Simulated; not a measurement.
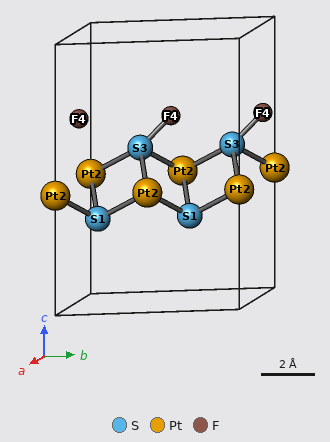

*The starting structure (ball-and-stick view of the 1 × 2 repeat of the cell, with the vacuum cut short, seen slightly off an axis; atoms are numbered from 1 in the order of the input). An atom can appear more than once, as a periodic image.*

Near neighbours in the periodic cell (some may lie outside the picture): S has 3 Pt at 2.39 Å; Pt has 6 S at 2.39 Å; S has 1 F at 1.70 Å and 3 Pt at 2.39 Å; F has 1 S at 1.70 Å.

Run report: PtS₂F, geometry relaxation (part 1 of 3)

System: PtS₂F (slab, 4 atoms in the cell).
Method: DFT PBE+D3(BJ), scalar-relativistic, plane waves, PAW, PAW set soft_1, spin-polarised.

The structure derives from an entry of the Crystallography Open Database. The input holds or restrains some coordinates. Forces given for the steps count only the free coordinates. Figures and captions count atoms from 1; the log counts them from 0 in places.

Input file:
```yaml
crystal:
  lattice:
    - [3.5415277692, 0.0, 0.0]
    - [-1.7707638846, 3.0670530163, 0.0]
    - [0.0, 0.0, 17.9835301295]
  atoms:
    - { symbol: S, position: [0.6666666667, 0.3333333333, 0.2224257402] }
    - { symbol: Pt, position: [0.0, 0.0, 0.2914758686] }
    - { symbol: S, position: [0.3333333333, 0.6666666667, 0.360525997] }
    - { symbol: F, position: [0.3333333333, 1.0, 0.4283442626], spin: 1.0 }
basis:
  ecutwfc: 420
kpoints:
  mp_grid: { grid: [9, 9, 1] }
hamiltonian:
  xc: pbe
  pseudopotentials: { kind: paw, paw: { folder: soft_1 } }
  dispersion: d3bj
scf:
  occupations: { method: gaussian, width: 0.05 }
output:
  forces: true
  eigenvalues: true
  populations: true
magnetization:
  spin_polarized: true
relax:
  adjacent_minimum: "off"
  f_tol: 0.025
  max_steps: 16
  constraints: [{ sites: [0, 1, 2] }, { sites: [3], fix: xy }]
efield:
  axis: 3
  dipole_correction: true
  ramp_width: 0.04
```

Run on 1 thread of Arm Neoverse V1, 24 GiB of memory available, shared host.

Launch command:
```bash
dft run input.yaml --threads 1 --pin off --max-ram 3072MiB --backend cpu --events-out ev --progress --plain --runs-dir out
```

The program's output:
```
Engine: dft, aarch64-unknown-linux-gnu
Pseudopotentials: kind: paw
Pseudopotential: S, paw, valence charge 6, recommended cutoff 420 eV (normal), [file]
Pseudopotential: Pt, paw, valence charge 18, recommended cutoff 420 eV (normal), [file]
Pseudopotential: F, paw, valence charge 7, recommended cutoff 420 eV (normal), [file]
Functional definition: PBE
  parameter kappa = 0.804
  parameter beta = 0.06672455060314922
  exchange = pbe_x(kappa = kappa, mu = beta*pi^2/3)
  correlation = pbe_c(beta = beta)
Crystal: 4 atoms, lattice volume = 195.338 Å³
Basis set: ecut = 420 eV, 3775 PW (Γ), exchange–correlation on 48×48×250 points (8 copies of the dense FFT grid, shifted against one another)
Bands: 23, of which v1, the nominal top of the filled ones, is band 19 counted from 1 (18 counted from 0)
Symmetry: 1 space group operations
k-points: 41 of 81 (time reversal used)
Non-local potential: S, projectors of the file, l = 0: 2, l = 1: 2, l = 2: 1
Non-local potential: Pt, projectors of the file, l = 0: 3, l = 1: 2, l = 2: 2, l = 3: 1
Non-local potential: F, projectors of the file, l = 0: 2, l = 1: 2, l = 2: 1
PAW form: soft (Blöchl's): semilocal exchange-correlation on the pseudo side does not see the compensation charge
PAW one-centre angular grid: S, 110 points (default); XC on 64 Gauss nodes
PAW one-centre angular grid: Pt, 590 points (default); XC on 64 Gauss nodes
PAW one-centre angular grid: F, 110 points (default); XC on 64 Gauss nodes
Initial density: superposition of atomic densities (neutral atoms: chi_scale 0, normalization atom)
Starting moments: Σ|m| = 1 μB on 1 of 4 sites
Initial wavefunctions: pseudopotential atomic-orbital guess
Functional: x = pbe(κ = 0.804, μ = 0.2195149727645171), c = pbe(β = 0.06672455060314922)
SCF iter   1: F=—  HF=-15136.493011 eV  |F-HF|=—  |Δ(HF+E_count)|=         —  Δρ=4.20e-2 (↑2.75e-2 ↓4.20e-2)  dr2=6.95e0  dr2_m=8.33e-1  M=0.290 μB ∫|m|=0.349 μB  β_m=0.42  ethr=3.10e-3  p=-0.000 e·Å  D=-3.92e-6 V/Å  ΔV_dip=0.00 eV  dr2_dipole=4.70e-3  V_vac-E_F(+/−)=4.81/4.81 eV  ⟨swp⟩=10.4  Hψ=12630  notcnv=0
Mixer restart at iter 1: flushing history
efield: sawtooth ramp at fractional position 0.8054 (placed from the atoms, in the widest stretch of the axis that holds none; the zero of the levels goes with the place), width 0.0400; the density the first Hamiltonian is built on has a dipole p = -0.000 e·Å; the dipole correction subtracts the counter field D = -3.92e-6 V/Å, which shifts the + side's vacuum level by +0.00 eV against the − side's; the planar-averaged density in the ramp window peaks in size at 4.5e-6 e/Å³
preconditioner: auto → LDOS  [metal: Δε(μ)=0.010 eV  Ē_g=9.273 eV  σ=0.050 eV  W_gap=0.12  n_scr=16 (ndim 8)  ℏωp=13.8 eV  f_vac=0.643  D(μ)=1.96/eV (n_scr^D=6)]
spin=Collinear: LDOS preconditioning applied to the charge; magnetization (m = ρ↑ − ρ↓) channel mixes plain (no charge-response kernel on spin).
SCF iter   2: F=—  HF=-15136.642000 eV  |F-HF|=—  |Δ(HF+E_count)|=   1.49e-1  Δρ=2.46e-2 (↑1.86e-2 ↓2.46e-2)  dr2=2.53e0  dr2_m=3.56e-1  M=0.188 μB ∫|m|=0.251 μB  β_m=0.50  ethr=3.10e-3  p=-0.002 e·Å  D=-1.67e-3 V/Å  ΔV_dip=0.03 eV  dr2_dipole=1.86e-3  V_vac-E_F(+/−)=5.05/5.02 eV  ⟨swp⟩=2.2  Hψ=3876  notcnv=0  defer=18
density mixer auto → msr1: a metal under ldos (density of states about μ 0.69 of a free-electron gas's, 16 screened modes)
SCF iter   3: F=—  HF=-15136.988658 eV  |F-HF|=—  |Δ(HF+E_count)|=   3.47e-1  Δρ=6.30e-3 (↑6.30e-3 ↓4.56e-3)  dr2=1.99e-1  dr2_m=1.53e-2  M=0.090 μB ∫|m|=0.127 μB  β_m=0.59  ethr=3.10e-3  p=-0.027 e·Å  D=-2.47e-2 V/Å  ΔV_dip=0.45 eV  dr2_dipole=6.69e-4  V_vac-E_F(+/−)=5.65/5.21 eV  ⟨swp⟩=3.2  Hψ=4103  notcnv=0  defer=20
SCF iter   4: F=—  HF=-15136.975753 eV  |F-HF|=—  |Δ(HF+E_count)|=         —  Δρ=1.64e-3 (↑1.58e-3 ↓1.64e-3)  dr2=1.75e-2  dr2_m=9.24e-4  M=0.062 μB ∫|m|=0.076 μB  β_m=0.59  ethr=5.39e-4  p=-0.051 e·Å  D=-4.75e-2 V/Å  ΔV_dip=0.85 eV  dr2_dipole=1.62e-4  V_vac-E_F(+/−)=6.11/5.26 eV  ⟨swp⟩=3.0  Hψ=3629  notcnv=0  defer=14
SCF iter   5: F=—  HF=-15136.975597 eV  |F-HF|=—  |Δ(HF+E_count)|=   1.56e-4  Δρ=8.72e-4 (↑7.95e-4 ↓8.72e-4)  dr2=4.14e-3  dr2_m=2.71e-4  M=0.054 μB ∫|m|=0.062 μB  β_m=0.79  ethr=4.74e-5  p=-0.056 e·Å  D=-5.17e-2 V/Å  ΔV_dip=0.93 eV  dr2_dipole=1.25e-5  V_vac-E_F(+/−)=6.20/5.27 eV  ⟨swp⟩=2.9  Hψ=3204  notcnv=0  defer=14
SCF iter   6: F=—  HF=-15136.976963 eV  |F-HF|=—  |Δ(HF+E_count)|=   1.37e-3  Δρ=3.33e-4 (↑2.75e-4 ↓3.33e-4)  dr2=9.70e-4  dr2_m=3.13e-5  M=0.039 μB ∫|m|=0.043 μB  β_m=0.69  ethr=1.12e-5  p=-0.057 e·Å  D=-5.32e-2 V/Å  ΔV_dip=0.96 eV  dr2_dipole=7.38e-5  V_vac-E_F(+/−)=6.23/5.28 eV  ⟨swp⟩=2.6  Hψ=3303  notcnv=0  defer=14
SCF iter   7: F=—  HF=-15136.976838 eV  |F-HF|=—  |Δ(HF+E_count)|=   1.26e-4  Δρ=1.24e-4 (↑1.20e-4 ↓1.24e-4)  dr2=3.71e-5  dr2_m=1.76e-5  M=0.032 μB ∫|m|=0.035 μB  β_m=0.84  ethr=2.62e-6  p=-0.057 e·Å  D=-5.31e-2 V/Å  ΔV_dip=0.96 eV  dr2_dipole=1.83e-6  V_vac-E_F(+/−)=6.24/5.28 eV  ⟨swp⟩=2.3  Hψ=3187  notcnv=0  defer=14
SCF iter   8: F=—  HF=-15136.976911 eV  |F-HF|=—  |Δ(HF+E_count)|=   7.31e-5  Δρ=8.02e-5 (↑6.99e-5 ↓8.02e-5)  dr2=1.88e-5  dr2_m=8.75e-6  M=0.023 μB ∫|m|=0.025 μB  β_m=0.90  ethr=1.00e-7  p=-0.057 e·Å  D=-5.28e-2 V/Å  ΔV_dip=0.95 eV  dr2_dipole=2.68e-6  V_vac-E_F(+/−)=6.23/5.28 eV  ⟨swp⟩=3.5  Hψ=4487  notcnv=0  defer=14
SCF iter   9: F=—  HF=-15136.976931 eV  |F-HF|=—  |Δ(HF+E_count)|=   2.00e-5  Δρ=5.38e-5 (↑5.38e-5 ↓5.25e-5)  dr2=7.63e-6  dr2_m=4.11e-6  M=0.015 μB ∫|m|=0.017 μB  β_m=0.95  ethr=5.08e-8  p=-0.057 e·Å  D=-5.27e-2 V/Å  ΔV_dip=0.95 eV  dr2_dipole=1.36e-8  V_vac-E_F(+/−)=6.23/5.28 eV  ⟨swp⟩=2.3  Hψ=3390  notcnv=0  defer=14
SCF iter  10: F=—  HF=-15136.976945 eV  |F-HF|=—  |Δ(HF+E_count)|=   1.44e-5  Δρ=3.33e-5 (↑3.33e-5 ↓2.76e-5)  dr2=2.15e-6  dr2_m=1.29e-6  M=0.008 μB ∫|m|=0.008 μB  β_m=0.97  ethr=2.06e-8  p=-0.057 e·Å  D=-5.27e-2 V/Å  ΔV_dip=0.95 eV  dr2_dipole=8.64e-8  V_vac-E_F(+/−)=6.23/5.28 eV  ⟨swp⟩=3.5  Hψ=4510  notcnv=0  defer=14
SCF iter  11: F=—  HF=-15136.976949 eV  |F-HF|=—  |Δ(HF+E_count)|=   4.02e-6  Δρ=1.79e-5 (↑1.79e-5 ↓1.49e-5)  dr2=2.03e-6  dr2_m=2.31e-7  M=0.003 μB ∫|m|=0.003 μB  β_m=0.86  ethr=5.81e-9  p=-0.057 e·Å  D=-5.27e-2 V/Å  ΔV_dip=0.95 eV  dr2_dipole=1.78e-7  V_vac-E_F(+/−)=6.23/5.28 eV  ⟨swp⟩=3.4  Hψ=4630  notcnv=0  defer=14
SCF iter  12: F=—  HF=-15136.976949 eV  |F-HF|=—  |Δ(HF+E_count)|=   1.24e-7  Δρ=5.12e-6 (↑5.12e-6 ↓4.93e-6)  dr2=5.59e-7  dr2_m=1.43e-8  M=0.001 μB ∫|m|=0.001 μB  β_m=0.80  ethr=5.50e-9  p=-0.057 e·Å  D=-5.27e-2 V/Å  ΔV_dip=0.95 eV  dr2_dipole=9.90e-8  V_vac-E_F(+/−)=6.23/5.28 eV  ⟨swp⟩=2.1  Hψ=3184  notcnv=0  defer=14
SCF iter  13: F=-15136.976949 eV  HF=-15136.976949 eV  |F-HF|=2.15e-9  |Δ(HF+E_count)|=   2.02e-7  Δρ=1.81e-6 (↑1.75e-6 ↓1.81e-6)  dr2=6.40e-8  dr2_m=1.16e-9  M=0.000 μB ∫|m|=0.000 μB  ethr=1.51e-9  p=-0.057 e·Å  D=-5.27e-2 V/Å  ΔV_dip=0.95 eV  dr2_dipole=1.13e-8  V_vac-E_F(+/−)=6.23/5.28 eV  ⟨swp⟩=5.7  Hψ=7489  notcnv=0
WARN: the starting moments were not kept: the SCF closed with an absolute magnetisation of 2.8e-4 μB, where they sum to 1 μB in size (1 site). That is at most 0.1 of that sum. Measured as dr2_m measures the in/out step, that magnetisation stands 1.3e-8 eV from none, at or under the dr2_threshold of 1.6e-5 eV: it is no larger than a step whose dr2_m would equal this threshold. The system may hold no moment; this SCF shows only that its start led to no more than that. To try another start: raise the starting moments (crystal.atoms[].spin, magnetization.per_species, magnetization.initial_magnetization, or on a non-collinear deck that types none of these the spinor_matrix: blocks that start its atoms; where the total moment is fixed, keep their sum and leave initial_magnetization as it is; typed ones take the place of any that the run laid by itself, positive ones on a crystal's lanthanoids without a Hubbard term where scf.initial_density.shell_occupations: [] is typed) or, if the notice of its spin-set hold's release reads "site moments contracting" or "site moments show no strong build", lengthen the hold (scf.mixing.spin_hold: { on: { confirm: 4 } }). Each may lead to a state that holds a moment. A second SCF, from the converged charge density, with the starting moments and any scf.initial_density.shell_occupations laid on it anew, would have followed, and was not run: the deck does not ask for one (magnetization.retry_lost_moments is false, the default). To let it run, set magnetization.retry_lost_moments: true and run the deck again, where that key's refused combinations let it; where memory then withholds it, that run's warning says so.
SCF 1 converged in 13 iterations: F = -15136.976949 eV  dr2 = 6.40e-8
  greatest PAW one-centre occupation: 1.000 electrons in one spin orbital (limit 2), on the Pt atom at site 1 (counted from 0), in its partial waves of l = 0
relax step   1: F+E_penalty+E_count = -15136.97694938 eV  Δ(F+E_penalty+E_count) = +0.000e0 eV  max|allowed force component| = 1.746e0 eV/Å  Δτ_max = 0.0000 Å  (13 SCF iters, dr2 threshold 1.56e-5 eV, accepted)
Initial density: handed on by an earlier stage of this run
Starting moments: Σ|m| = 1 μB on 1 of 4 sites; this step starts from the density that it was given
Initial wavefunctions: those handed on with the density
iter 1 solved again at ethr=9.97e-5 eV; its pass at ethr=3.10e-3 eV (dr2=3.69e-2 eV) is discarded
SCF iter   1: F=—  HF=-15137.045338 eV  |F-HF|=—  |Δ(HF+E_count)|=         —  Δρ=4.47e-3 (↑3.53e-3 ↓4.47e-3)  dr2=3.76e-2  dr2_m=1.76e-2  M=-0.004 μB ∫|m|=0.016 μB  β_m=0.30  ethr=9.97e-5  p=-0.057 e·Å  D=-5.27e-2 V/Å  ΔV_dip=0.95 eV  dr2_dipole=9.12e-3  V_vac-E_F(+/−)=6.28/5.33 eV  ⟨swp⟩=2.0  Hψ=7195  notcnv=0  defer=14
efield: sawtooth ramp at fractional position 0.8054 (handed on by an earlier solve), width 0.0400; the density the first Hamiltonian is built on has a dipole p = -0.057 e·Å; the dipole correction subtracts the counter field D = -5.27e-2 V/Å, which shifts the + side's vacuum level by +0.95 eV against the − side's; the planar-averaged density in the ramp window peaks in size at 4.5e-6 e/Å³
preconditioner: auto → LDOS  [metal: Δε(μ)=0.005 eV  Ē_g=9.366 eV  σ=0.050 eV  W_gap=0.05  n_scr=16 (ndim 8)  ℏωp=13.8 eV  f_vac=0.647  D(μ)=3.15/eV (n_scr^D=8)]
spin=Collinear: LDOS preconditioning applied to the charge; magnetization (m = ρ↑ − ρ↓) channel mixes plain (no charge-response kernel on spin).
SCF iter   2: F=—  HF=-15137.047877 eV  |F-HF|=—  |Δ(HF+E_count)|=   2.54e-3  Δρ=3.08e-3 (↑2.57e-3 ↓3.08e-3)  dr2=2.14e-2  dr2_m=9.21e-3  M=-0.003 μB ∫|m|=0.013 μB  β_m=0.64  ethr=9.97e-5  p=-0.062 e·Å  D=-5.70e-2 V/Å  ΔV_dip=1.03 eV  dr2_dipole=5.55e-3  V_vac-E_F(+/−)=6.35/5.32 eV  ⟨swp⟩=1.7  Hψ=1969  notcnv=0  defer=14
density mixer auto → msr1: a metal under ldos (density of states about μ 0.66 of a free-electron gas's, 16 screened modes)
SCF iter   3: F=—  HF=-15137.050690 eV  |F-HF|=—  |Δ(HF+E_count)|=   2.81e-3  Δρ=4.75e-4 (↑4.75e-4 ↓3.71e-4)  dr2=1.62e-3  dr2_m=2.94e-5  M=-0.002 μB ∫|m|=0.004 μB  β_m=0.81  ethr=5.79e-5  p=-0.074 e·Å  D=-6.84e-2 V/Å  ΔV_dip=1.23 eV  dr2_dipole=3.26e-4  V_vac-E_F(+/−)=6.52/5.29 eV  ⟨swp⟩=2.3  Hψ=2930  notcnv=0  defer=14
SCF iter   4: F=—  HF=-15137.051223 eV  |F-HF|=—  |Δ(HF+E_count)|=   5.33e-4  Δρ=1.73e-4 (↑1.73e-4 ↓9.37e-5)  dr2=1.30e-4  dr2_m=1.15e-5  M=-0.002 μB ∫|m|=0.002 μB  β_m=0.81  ethr=4.37e-6  p=-0.076 e·Å  D=-7.02e-2 V/Å  ΔV_dip=1.26 eV  dr2_dipole=2.65e-5  V_vac-E_F(+/−)=6.55/5.29 eV  ⟨swp⟩=2.2  Hψ=3122  notcnv=0  defer=14
iter 5 did not close the SCF: its close was put off for a magnetic moment that had not settled (scf_convergence_deferred on its scf_iter line)
SCF iter   5: F=-15137.051195 eV  HF=-15137.051283 eV  |F-HF|=8.82e-5  |Δ(HF+E_count)|=   5.98e-5  Δρ=7.20e-5 (↑5.53e-5 ↓7.20e-5)  dr2=9.11e-5  dr2_m=1.48e-6  M=-0.002 μB ∫|m|=0.002 μB  β_m=0.77  ethr=2.70e-7  p=-0.077 e·Å  D=-7.10e-2 V/Å  ΔV_dip=1.28 eV  dr2_dipole=1.99e-5  V_vac-E_F(+/−)=6.56/5.29 eV  ⟨swp⟩=9.6  Hψ=11448  notcnv=0
iter 6 did not close the SCF: its close was put off for a magnetic moment that had not settled (scf_convergence_deferred on its scf_iter line)
SCF iter   6: F=-15137.051286 eV  HF=-15137.051286 eV  |F-HF|=5.63e-7  |Δ(HF+E_count)|=   2.62e-6  Δρ=2.93e-5 (↑2.50e-5 ↓2.93e-5)  dr2=4.74e-6  dr2_m=1.26e-7  M=-0.001 μB ∫|m|=0.002 μB  β_m=0.71  ethr=2.46e-7  p=-0.077 e·Å  D=-7.15e-2 V/Å  ΔV_dip=1.29 eV  dr2_dipole=9.53e-9  V_vac-E_F(+/−)=6.57/5.29 eV  ⟨swp⟩=6.1  Hψ=8469  notcnv=0
SCF iter   7: F=-15137.051287 eV  HF=-15137.051286 eV  |F-HF|=7.08e-7  |Δ(HF+E_count)|=   9.17e-7  Δρ=1.09e-5 (↑9.81e-6 ↓1.09e-5)  dr2=1.40e-6  dr2_m=2.09e-8  M=-0.001 μB ∫|m|=0.001 μB  ethr=1.28e-8  p=-0.077 e·Å  D=-7.15e-2 V/Å  ΔV_dip=1.29 eV  dr2_dipole=1.46e-7  V_vac-E_F(+/−)=6.57/5.29 eV  ⟨swp⟩=3.9  Hψ=6346  notcnv=0
the starting moments were not kept: the SCF closed with an absolute magnetisation of 1.3e-3 μB, where they sum to 1 μB in size (1 site). That is at most 0.1 of that sum. Measured as dr2_m measures the in/out step, that magnetisation stands 3.4e-7 eV from none, at or under the dr2_threshold of 1.0e-4 eV: it is no larger than a step whose dr2_m would equal this threshold.
SCF 2 converged in 7 iterations: F = -15137.051287 eV  dr2 = 1.40e-6
relax step   2: F+E_penalty+E_count = -15137.05128714 eV  Δ(F+E_penalty+E_count) = -7.434e-2 eV  max|allowed force component| = 1.111e0 eV/Å  Δτ_max = 0.0523 Å  (7 SCF iters, dr2 threshold 1.00e-4 eV, accepted)
iter 1 solved again at ethr=4.81e-4 eV; its pass at ethr=3.10e-3 eV (dr2=1.78e-1 eV) is discarded
```
